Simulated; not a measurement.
## Run report: Ge, geometry relaxation

System: Ge (P6₃/mmc, 4 atoms in the cell).
Method: DFT r2SCAN, scalar-relativistic, plane waves, PAW, no spin polarisation.

The structure derives from a Materials Project entry.

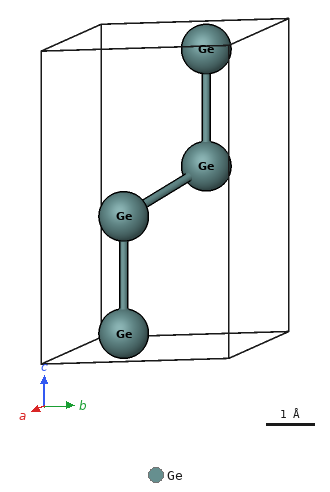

*The input geometry (ball-and-stick view of the cell of the calculation, seen slightly off an axis).*

Near neighbours in the crystal (not all of them lie inside the picture): Ge has 4 Ge at 2.45 to 2.47 Å.

Input
```yaml
crystal:
  lattice:
    - [3.9975858431, 0.0, 0.0]
    - [-1.9987929216, 3.462010894, 0.0]
    - [0.0, 0.0, 6.59937795]
  atoms:
    - { symbol: Ge, position: [0.66666667, 0.33333333, 0.06290125] }
    - { symbol: Ge, position: [0.33333333, 0.66666667, 0.56290125] }
    - { symbol: Ge, position: [0.66666667, 0.33333333, 0.43709875] }
    - { symbol: Ge, position: [0.33333333, 0.66666667, 0.93709875] }
basis:
  ecutwfc: 500
kpoints:
  mp_grid: { grid: [12, 12, 6] }
hamiltonian:
  xc: r2scan
scf:
  occupations: { method: gaussian, width: 0.01 }
output:
  forces: true
  stress: true
  eigenvalues: true
relax:
  adjacent_minimum: "off"
  f_tol: 0.005
  max_steps: 80
  cell: { stress_tol: 0.05 }
```

Machine: 2 threads of Intel Xeon @ 2.50GHz (Skylake/Cascade Lake), 189 GiB of memory available, shared host.

Run as:
```bash
dft run input.yaml --threads 2 --pin off --max-ram 5120MiB --backend cpu --events-out ev --progress --plain --runs-dir out
```

The program's output
```
Engine: dft, x86_64-unknown-linux-gnu
Pseudopotentials: kind: paw
Pseudopotential: Ge, paw, valence charge 14, recommended cutoff 500 eV (meta_gga), Ge.paw
Functional definition: r2SCAN
  parameter k0 = 0.174
  parameter k1 = 0.065
  parameter a1 = 4.9479
  exchange = r2scan_x(k0 = k0, k1 = k1, a1 = a1)
  correlation = r2scan_c
Crystal: 4 atoms, lattice volume = 91.333 Å³
Basis set: ecut = 500 eV, 2311 PW (Γ), exchange–correlation on 120×120×200 points (64 copies of the dense FFT grid, shifted against one another)
Bands: 34, of which v1, the nominal top of the filled ones, is band 28 counted from 1 (27 counted from 0)
Symmetry: 24 space group operations
Space group: P63/mmc (ITA 194), of the structure as read, at distance tolerance 4.5e-5 Å
k-points: 76 of 864
Non-local potential: Ge, projectors of the file, l = 0: 2, l = 1: 2, l = 2: 3, l = 3: 1
PAW form: soft (Blöchl's): semilocal exchange-correlation on the pseudo side does not see the compensation charge
PAW frozen core: Ge, regenerated for the run's functional (the file was generated under x = pbe(κ = 0.804, μ = 0.2195149727645171), c = pbe(β = 0.06672455060314922))
PAW one-centre angular grid: Ge, 590 points (default); XC on 160 Gauss nodes
Initial density: superposition of atomic densities (neutral atoms: chi_scale 0, normalization atom), corrected by the library's trained network
Initial wavefunctions: pseudopotential atomic-orbital guess
Functional: x = r2scan, c = r2scan; τ floored in thin density (d = 2e-4 eV/Å³)
SCF iter   1: F=—  HF=-17211.537900 eV  |F-HF|=—  |Δ(HF+E_count)|=         —  Δρ=6.45e-3  dr2=1.27e-2  dr2_τ=8.88e-3  ethr=1.77e-3  ⟨swp⟩=6.5  Hψ=9784  notcnv=0
preconditioner: auto → Resta (q_TF=auto, 2.515 Å⁻¹)  ε∞=2.5  [insulator: Δε(μ)=0.054 eV  Ē_g=23.517 eV  σ=0.010 eV  W_gap=1.00  n_scr=22 (ndim 8)  ℏωp=29.1 eV  f_vac=0.073  D(μ)=0.00/eV (n_scr^D=0)  ε∞_Penn≈2.5]
SCF iter   2: F=—  HF=-17211.556773 eV  |F-HF|=—  |Δ(HF+E_count)|=   1.89e-2  Δρ=1.69e-3  dr2=1.08e-3  dr2_τ=4.93e-5  ethr=2.27e-5  ⟨swp⟩=3.0  Hψ=5971  notcnv=0  defer=109
SCF iter   3: F=—  HF=-17211.556884 eV  |F-HF|=—  |Δ(HF+E_count)|=   1.11e-4  Δρ=1.20e-3  dr2=4.71e-4  dr2_τ=5.02e-6  ethr=1.94e-6  ⟨swp⟩=2.0  Hψ=4891  notcnv=0  defer=109
SCF iter   4: F=—  HF=-17211.556973 eV  |F-HF|=—  |Δ(HF+E_count)|=   8.97e-5  Δρ=4.61e-5  dr2=1.42e-6  dr2_τ=7.93e-8  ethr=8.40e-7  ⟨swp⟩=2.0  Hψ=3350  notcnv=0  defer=109
SCF iter   5: F=—  HF=-17211.556972 eV  |F-HF|=—  |Δ(HF+E_count)|=   1.77e-6  Δρ=1.79e-5  dr2=2.49e-7  dr2_τ=4.08e-9  ethr=2.53e-9  ⟨swp⟩=2.0  Hψ=4603  notcnv=0  defer=109
SCF iter   6: F=-17211.556972 eV  HF=-17211.556972 eV  |F-HF|=5.09e-11  |Δ(HF+E_count)|=   1.70e-7  Δρ=2.27e-6  dr2=5.55e-9  dr2_τ=3.06e-10  ethr=1.79e-10  ⟨swp⟩=8.8  Hψ=9171  notcnv=0
SCF 1 converged in 6 iterations: F = -17211.556972 eV  dr2 = 5.55e-9
  greatest PAW one-centre occupation: 0.998 electrons in one spin orbital (limit 2), on the Ge atom at site 2 (counted from 0), in its partial waves of l = 2
relax step   1: F+E_penalty+E_count = -17211.55697186 eV  Δ(F+E_penalty+E_count) = +0.000e0 eV  max|allowed force component| = 2.141e-3 eV/Å  Δτ_max = 0.0000 Å  P = -0.037 GPa  Ω = 91.333 Å³  (6 SCF iters, dr2 threshold 1.00e-7 eV, accepted)
Crystal: 4 atoms, lattice volume = 91.289 Å³
Initial density: handed on by an earlier stage of this run
Initial wavefunctions: those handed on with the density
iter 1 solved again at ethr=2.24e-8 eV; its pass at ethr=3.10e-3 eV (dr2=1.25e-5 eV) is discarded
SCF iter   1: F=—  HF=-17211.556928 eV  |F-HF|=—  |Δ(HF+E_count)|=         —  Δρ=1.44e-4  dr2=1.36e-5  dr2_τ=2.81e-5  ethr=2.24e-8  ⟨swp⟩=3.4  Hψ=13876  notcnv=0
preconditioner: auto → Resta (q_TF=auto, 2.515 Å⁻¹)  ε∞=2.5  [insulator: Δε(μ)=0.110 eV  Ē_g=23.373 eV  σ=0.010 eV  W_gap=1.00  n_scr=22 (ndim 8)  ℏωp=29.1 eV  f_vac=0.073  D(μ)=0.00/eV (n_scr^D=0)  ε∞_Penn≈2.5]
SCF iter   2: F=—  HF=-17211.556990 eV  |F-HF|=—  |Δ(HF+E_count)|=   6.15e-5  Δρ=8.58e-5  dr2=5.04e-6  dr2_τ=1.65e-8  ethr=2.24e-8  ⟨swp⟩=2.0  Hψ=3192  notcnv=0
SCF iter   3: F=—  HF=-17211.556989 eV  |F-HF|=—  |Δ(HF+E_count)|=   6.19e-7  Δρ=1.36e-5  dr2=1.70e-7  dr2_τ=5.96e-9  ethr=8.99e-9  ⟨swp⟩=2.0  Hψ=3177  notcnv=0
SCF iter   4: F=—  HF=-17211.556989 eV  |F-HF|=—  |Δ(HF+E_count)|=   5.83e-9  Δρ=6.36e-6  dr2=4.56e-8  dr2_τ=1.69e-10  ethr=3.04e-10  ⟨swp⟩=2.3  Hψ=4742  notcnv=0
SCF iter   5: F=-17211.556989 eV  HF=-17211.556989 eV  |F-HF|=6.54e-9  |Δ(HF+E_count)|=  2.40e-10  Δρ=2.51e-6  dr2=5.98e-9  dr2_τ=6.32e-11  ethr=3.25e-11  ⟨swp⟩=4.1  Hψ=9273  notcnv=0
SCF 2 converged in 5 iterations: F = -17211.556989 eV  dr2 = 5.98e-9
  greatest PAW one-centre occupation: 0.998 electrons in one spin orbital (limit 2), on the Ge atom at site 3 (counted from 0), in its partial waves of l = 2
relax step   2: F+E_penalty+E_count = -17211.55698935 eV  Δ(F+E_penalty+E_count) = -1.749e-5 eV  max|allowed force component| = 1.029e-2 eV/Å  Δτ_max = 0.0013 Å  P = -0.006 GPa  Ω = 91.289 Å³  energy of the carried Pulay correction = +1.389e-5 eV  (5 SCF iters, dr2 threshold 1.82e-8 eV, accepted)
Crystal: 4 atoms, lattice volume = 91.291 Å³
iter 1 solved again at ethr=5.33e-9 eV; its pass at ethr=3.10e-3 eV (dr2=2.98e-6 eV) is discarded
SCF iter   1: F=—  HF=-17211.557003 eV  |F-HF|=—  |Δ(HF+E_count)|=         —  Δρ=7.82e-5  dr2=3.26e-6  dr2_τ=8.57e-6  ethr=5.33e-9  ⟨swp⟩=2.9  Hψ=12769  notcnv=0
preconditioner: auto → Resta (q_TF=auto, 2.515 Å⁻¹)  ε∞=2.5  [insulator: Δε(μ)=0.095 eV  Ē_g=23.373 eV  σ=0.010 eV  W_gap=1.00  n_scr=22 (ndim 8)  ℏωp=29.1 eV  f_vac=0.073  D(μ)=0.00/eV (n_scr^D=0)  ε∞_Penn≈2.5]
SCF iter   2: F=—  HF=-17211.557020 eV  |F-HF|=—  |Δ(HF+E_count)|=   1.73e-5  Δρ=4.69e-5  dr2=1.27e-6  dr2_τ=4.58e-9  ethr=5.33e-9  ⟨swp⟩=2.9  Hψ=4705  notcnv=0
SCF iter   3: F=—  HF=-17211.557020 eV  |F-HF|=—  |Δ(HF+E_count)|=   1.17e-7  Δρ=6.65e-6  dr2=3.67e-8  dr2_τ=1.42e-9  ethr=2.27e-9  ⟨swp⟩=2.0  Hψ=3177  notcnv=0
SCF iter   4: F=-17211.557020 eV  HF=-17211.557020 eV  |F-HF|=2.15e-9  |Δ(HF+E_count)|=   1.23e-9  Δρ=3.00e-6  dr2=9.99e-9  dr2_τ=3.70e-11  ethr=2.12e-11  ⟨swp⟩=4.2  Hψ=9239  notcnv=0
SCF 3 converged in 4 iterations: F = -17211.557020 eV  dr2 = 9.99e-9
relax step   3: F+E_penalty+E_count = -17211.55702032 eV  Δ(F+E_penalty+E_count) = -3.097e-5 eV  max|allowed force component| = 1.301e-3 eV/Å  Δτ_max = 0.0007 Å  P = -0.005 GPa  Ω = 91.291 Å³  energy of the carried Pulay correction = +1.336e-5 eV  (4 SCF iters, dr2 threshold 1.19e-8 eV, accepted)
Initial wavefunctions: pseudopotential atomic-orbital guess (no wavefunctions were taken with the density)
iter 1 solved again at ethr=2.43e-7 eV; its pass at ethr=3.10e-3 eV (dr2=1.36e-4 eV) is discarded
SCF iter   1: F=—  HF=-17211.557010 eV  |F-HF|=—  |Δ(HF+E_count)|=         —  Δρ=1.83e-5  dr2=1.66e-8  dr2_τ=7.19e-10  ethr=2.43e-7  ⟨swp⟩=3.0  Hψ=15602  notcnv=0
eigensolver tolerance schedule: the retry pair's looser diagonalisation over-reported the residual by 8202.50 of it (diagonalisation noise at 1.79 of the residual, at the tolerance the schedule requests for it); recorded, not acted on — ethr = c·dr2/N_el stays at c = 1.0e-1
preconditioner: auto → Resta (q_TF=auto, 2.515 Å⁻¹)  ε∞=2.5  [insulator: Δε(μ)=0.097 eV  Ē_g=23.373 eV  σ=0.010 eV  W_gap=1.00  n_scr=22 (ndim 8)  ℏωp=29.1 eV  f_vac=0.073  D(μ)=0.00/eV (n_scr^D=0)  ε∞_Penn≈2.5]
SCF iter   2: F=—  HF=-17211.557007 eV  |F-HF|=—  |Δ(HF+E_count)|=   2.63e-6  Δρ=9.24e-6  dr2=4.97e-9  dr2_τ=1.40e-8  ethr=2.96e-11  ⟨swp⟩=3.4  Hψ=6503  notcnv=0
SCF iter   3: F=—  HF=-17211.557006 eV  |F-HF|=—  |Δ(HF+E_count)|=   1.05e-6  Δρ=3.41e-6  dr2=9.56e-10  dr2_τ=1.87e-9  ethr=8.87e-12  ⟨swp⟩=2.0  Hψ=4703  notcnv=0
SCF iter   4: F=—  HF=-17211.557006 eV  |F-HF|=—  |Δ(HF+E_count)|=   1.62e-7  Δρ=3.74e-7  dr2=6.88e-11  dr2_τ=7.57e-12  ethr=1.71e-12  ⟨swp⟩=2.0  Hψ=3192  notcnv=0
SCF iter   5: F=-17211.557006 eV  HF=-17211.557006 eV  |F-HF|=2.91e-11  |Δ(HF+E_count)|=  6.00e-10  Δρ=7.01e-8  dr2=3.01e-12  dr2_τ=4.43e-13  ethr=1.00e-12  ⟨swp⟩=4.0  Hψ=9216  notcnv=0
SCF 4 converged in 5 iterations: F = -17211.557006 eV  dr2 = 3.01e-12
relax step   4: F+E_penalty+E_count = -17211.55700566 eV  Δ(F+E_penalty+E_count) = +1.466e-5 eV  max|allowed force component| = 1.289e-3 eV/Å  Δτ_max = 0.0000 Å  P = -0.005 GPa  Ω = 91.291 Å³  stress off target by 7.79e-3 GPa  SCF on the basis re-selected at this cell (its energy is not comparable with the rows above)  (5 SCF iters)
```

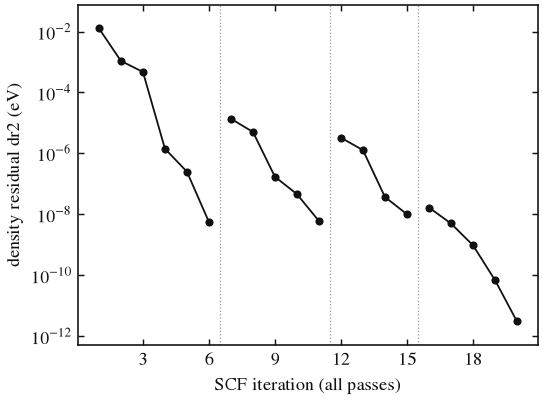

*Convergence of the self-consistent field: density residual dr2 against the SCF iteration. The dotted lines part the SCF passes of the relaxation: geometry steps, rejected trials and re-solves on a re-selected basis.*

The passes take 6, 5, 4 and 5 iterations.

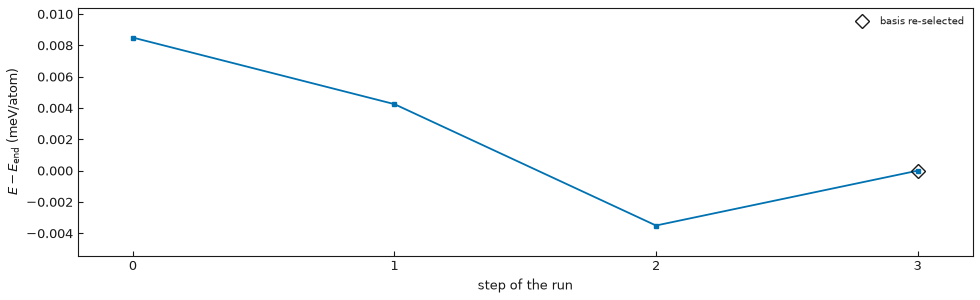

*Progress of the relaxation, step by step (the first geometry is step 0 here and step 1 in the log).*

The energy falls by next to nothing (0.0 meV per atom) in 2 geometry steps. The largest force component goes from 0.0021 to 0.0013 eV/Å. Pressure: −0.04 GPa at the start and −0.01 GPa at the end. No atom moves by more than 0.005 Å relative to the cell. The space group stays P6_3/mmc (No. 194). A last SCF at the same geometry on a re-selected plane-wave basis shifts the energy by +0.0 meV per atom. (Atoms are counted from 1 in the order of the input.)

```
basis re-selected at this cell: Δ(F+E_penalty+E_count) = +1.466e-5 eV, ΔP = -0.000 GPa vs the last step (what re-selecting the basis moved, of the pressure what is left beyond the Pulay correction that the steps carried, after the strain that the cell walked since its last selection, with what the two solves' SCF thresholds leave and, on support functions, any second-order correction that the steps lacked; it is no measure of the basis error at this ecutwfc). This SCF's stress stands 7.79e-3 GPa from its target on what of the cell is left free (relax.cell.stress_tol is 5.00e-2 GPa) and its largest allowed force component is 1.29e-3 eV/Å (relax.f_tol is 5.00e-3 eV/Å): within both
SCF converged after 5 iterations
Free energy (F): -17211.557006 eV
Harris-Foulkes:  -17211.557006 eV  (|F-HF|=2.91e-11)
Internal energy: -17211.557006 eV  (E = F + TS)
E sigma→0 (E₀):  -17211.557006 eV
Fermi energy:    8.500751 eV
--- Per-component energies (eV) ---
  E_band       = -640.657362
  E_kinetic    = 444.005152
  E_local      = -9925.748137  (includes V_loc(G=0)·N_el)
  E_nonlocal   = 1680.098436
  E_hartree    = 4360.095398
  E_xc         = -276.357117
  E_vxc        = -271.552591  (∫ρ·V_xc dr)
  E_paw        = -8136.685552  (= ΣΔE_a)
  E_vpaw       = -1302.895348  (= ΣTr[D̂ρ^β])
  E_aug_tail   = 0.000066  (compensation charges beyond the density's cutoff)
  E_vtau       = 15.244375  (kinetic-family band-sum trace: ∫τ·v_τ [+ j·A + Jᵃ·Aᵃ] dr)
  E_ewald      = -5352.622190
  E_core_change = -4.343063  (= ΣΔE_core)
  E_smearing   = -0.000000  (= −TS)
  E_closure    = -0.000000  (closes the sum)
  Σ components = -17211.557006   (vs F -17211.557006, Δ=0.00e0)
--- Forces (eV/Å), atoms counted from 1 ---
  atom   1  Ge    -0.00000000    -0.00000000    -0.00128893
  atom   2  Ge     0.00000000     0.00000000    -0.00128893
  atom   3  Ge    -0.00000000    -0.00000000     0.00128893
  atom   4  Ge     0.00000000     0.00000000     0.00128893
  max |Σ_I F_I| component: 3.93e-17 eV/Å
--- Stress (GPa, compression-positive) ---
       -0.007794       0.000000       0.000000
        0.000000      -0.007794       0.000000
        0.000000       0.000000      -0.000574
  P = ⅓ Tr σ = -0.0054 GPa (-0.054 kbar)
--- Band table (eV; the first three rows and the last of 76) ---
  k-point 0: bands = ["-17.1721", "-17.1721", "-17.1319", "-17.1316", "-17.1316", "-17.1190", "-17.1038", "-17.1038", "-17.0483", "-17.0483", "-16.9155", "-16.9155", "-16.9062", "-16.8905", "-16.8847", "-16.8847", "-16.8611", "-16.8611", "-16.8334", "-16.8334", "-4.9759", "-2.8376", "0.4497", "6.7743", "6.7743", "8.1520", "8.4517", "8.4517", "8.5491", "8.7288", "10.7610", "10.7610", "11.2628", "13.1616"]
  k-point 1: bands = ["-17.1701", "-17.1701", "-17.1363", "-17.1363", "-17.1308", "-17.1195", "-17.0987", "-17.0987", "-17.0521", "-17.0521", "-16.9128", "-16.9128", "-16.9056", "-16.8919", "-16.8862", "-16.8862", "-16.8593", "-16.8593", "-16.8352", "-16.8352", "-4.8883", "-3.1150", "0.9052", "6.6909", "6.8517", "6.8517", "8.2665", "8.2665", "8.6398", "9.8274", "10.9490", "10.9490", "11.3837", "12.9613"]
  k-point 2: bands = ["-17.1644", "-17.1644", "-17.1457", "-17.1457", "-17.1277", "-17.1212", "-17.0877", "-17.0877", "-17.0619", "-17.0619", "-16.9060", "-16.9060", "-16.9034", "-16.8954", "-16.8908", "-16.8908", "-16.8541", "-16.8541", "-16.8402", "-16.8402", "-4.6290", "-3.6707", "1.9906", "4.9932", "7.0774", "7.0774", "7.8600", "7.8600", "8.9070", "9.8122", "11.3869", "11.3869", "12.4862", "12.4862"]
  k-point 75: bands = ["-17.1879", "-17.1879", "-17.1643", "-17.1643", "-17.0957", "-17.0957", "-17.0253", "-17.0253", "-16.9998", "-16.9998", "-16.9829", "-16.9829", "-16.9442", "-16.9442", "-16.9130", "-16.9130", "-16.8376", "-16.8376", "-16.8091", "-16.8091", "-1.7153", "-1.7153", "-0.1127", "-0.1127", "3.8891", "3.8891", "6.1880", "6.1880", "9.8582", "9.8582", "12.7545", "12.7545", "14.5471", "14.5471"]
--- Relaxed structure (3 steps of the walk, 3 accepted, 1 SCFs on fresh bases) ---
  F+E_penalty+E_count = -17211.55700566 eV   max|allowed force component| = 1.289e-3 eV/Å   (the final SCF, on the basis selected at the relaxed cell)
  cell:  # Å, volume = 91.2909 Å³
    - [3.995648607167014, 2.88535143818215e-11, 0.0]
    - [-1.9978243036084948, 3.4603331983881165, 0.0]
    - [0.0, 0.0, 6.602711137707155]
  atoms:
    - { symbol: Ge, position: [0.6666666666666665, 0.33333333333333337, 0.06298144618315613] }
    - { symbol: Ge, position: [0.3333333333333333, 0.6666666666666665, 0.5629814461831562] }
    - { symbol: Ge, position: [0.6666666666666665, 0.33333333333333337, 0.4370185538168438] }
    - { symbol: Ge, position: [0.3333333333333333, 0.6666666666666665, 0.9370185538168438] }
```

Trajectory as extended XYZ (Å, eV, eV/Å), 4 frames, from step=1 to step=4
```
4
Lattice="3.9976 0.0000 0.0000 -1.9988 3.4620 0.0000 0.0000 0.0000 6.5994" Properties=species:S:1:pos:R:3:forces:R:3 step=1 energy=-17211.55697 pressure_GPa=-0.04
Ge    1.9988    1.1540    0.4151    0.0000   0.0000   0.0021
Ge    0.0000    2.3080    3.7148    0.0000   0.0000   0.0021
Ge    1.9988    1.1540    2.8846    0.0000   0.0000  -0.0021
Ge    0.0000    2.3080    6.1843    0.0000   0.0000  -0.0021
4
Lattice="3.9944 0.0000 0.0000 -1.9972 3.4593 0.0000 0.0000 0.0000 6.6066" Properties=species:S:1:pos:R:3:forces:R:3 step=2 energy=-17211.55699 pressure_GPa=-0.01
Ge    1.9972    1.1531    0.4168    0.0000   0.0000  -0.0103
Ge    0.0000    2.3062    3.7201    0.0000   0.0000  -0.0103
Ge    1.9972    1.1531    2.8865    0.0000   0.0000   0.0103
Ge    0.0000    2.3062    6.1898    0.0000   0.0000   0.0103
4
Lattice="3.9956 0.0000 0.0000 -1.9978 3.4603 0.0000 0.0000 0.0000 6.6027" Properties=species:S:1:pos:R:3:forces:R:3 step=3 energy=-17211.55702 pressure_GPa=-0.01
Ge    1.9978    1.1534    0.4158    0.0000   0.0000  -0.0013
Ge    0.0000    2.3069    3.7172    0.0000   0.0000  -0.0013
Ge    1.9978    1.1534    2.8855    0.0000   0.0000   0.0013
Ge    0.0000    2.3069    6.1869    0.0000   0.0000   0.0013
4
Lattice="3.9956 0.0000 0.0000 -1.9978 3.4603 0.0000 0.0000 0.0000 6.6027" Properties=species:S:1:pos:R:3:forces:R:3 step=4 energy=-17211.55701 pressure_GPa=-0.01
Ge    1.9978    1.1534    0.4158    0.0000   0.0000  -0.0013
Ge    0.0000    2.3069    3.7172    0.0000   0.0000  -0.0013
Ge    1.9978    1.1534    2.8855    0.0000   0.0000   0.0013
Ge    0.0000    2.3069    6.1869    0.0000   0.0000   0.0013
```

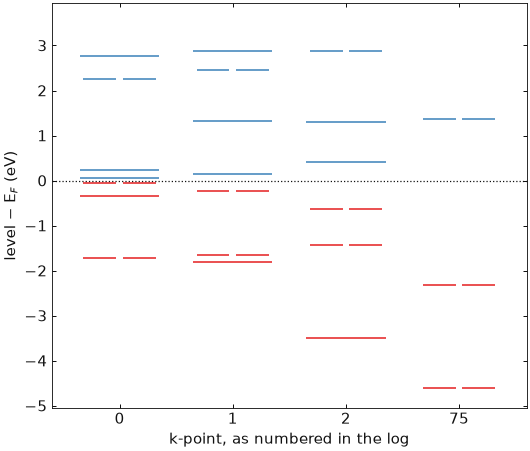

*Kohn–Sham levels near the Fermi level (dotted) at the few k-points that the log prints; levels within 0.02 eV of each other stand side by side.*

Among these points the highest filled and lowest empty levels are 0.10 eV apart, which is the gap on the mesh.

Summary

- outcome: converged
- space group (tolerance 0.01 Å): P6₃/mmc (194)
- electrons treated: 56
- free energy: −17211.5570 eV
- Fermi energy: 8.501 eV
- gap on the k-point mesh: 0.10 eV
- pressure: −0.01 GPa
- final volume: 91.29 Å³
- largest force (length of the vector) at the end: 0.001 eV/Å
- final cell: a = 3.996 Å, b = 3.996 Å, c = 6.603 Å, α = 90.00°, β = 90.00°, γ = 120.00°
- wall time: 92 s (CPU time 2.9 min)
- peak memory: 0.73 GiB
